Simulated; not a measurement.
# The band structure of TiO₂ by PBEsol and r²SCAN

TiO₂ in the trigonal space group R3̄m, a = 2.958 Å and c = 17.659 Å. The same cell and path were run with PBEsol and r²SCAN. Each set has its zero at its own valence-band top.

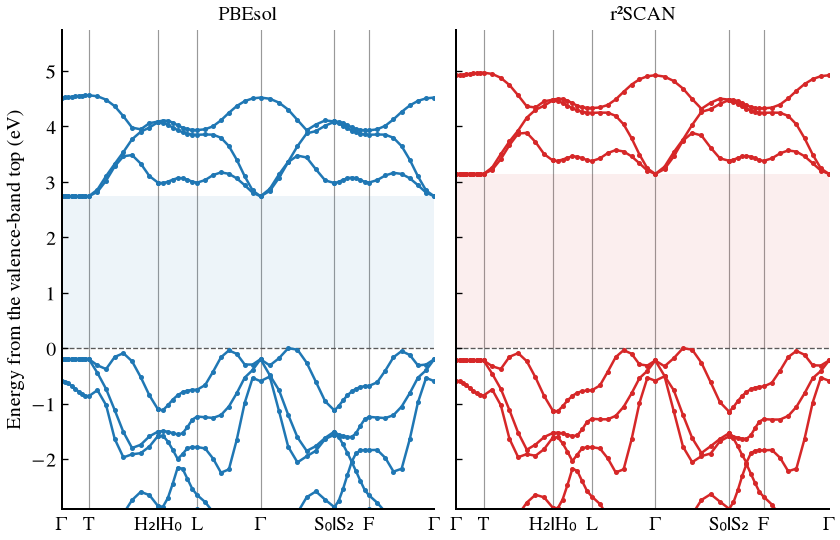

| functional | gap on the path (eV) | smallest vertical gap (eV) | valence top | conduction bottom |
| --- | --- | --- | --- | --- |
| PBEsol | 2.74 | 2.94 | between Γ and S₀ (about 37 % of the way from Γ) | Γ and T |
| r²SCAN | 3.14 | 3.36 | between Γ and S₀ (about 37 % of the way from Γ) | Γ and T |

r²SCAN gives the widest gap on this path, 3.14 eV, and PBEsol the narrowest, 2.74 eV: 0.40 eV apart. Both band edges stay at the same points. This is not the usual form of TiO₂, which has the space group P4₂/mnm.

Unless a measurement is named, the values are calculated.

Measured cost of the runs behind these results (SCF, dense-mesh levels and bands, from a saved state, TiO2, 3 atoms, k-mesh 9×9×9, cutoff 600 eV, dense mesh 12×12×12), all on 4 threads of Arm Neoverse V2, shared host:

| level | wall time |
| --- | --- |
| PBEsol | 3.6 s |
| r2SCAN | 5.9 s |

Each time is that of one step. Some steps read the files of earlier runs, which need not all be listed here.
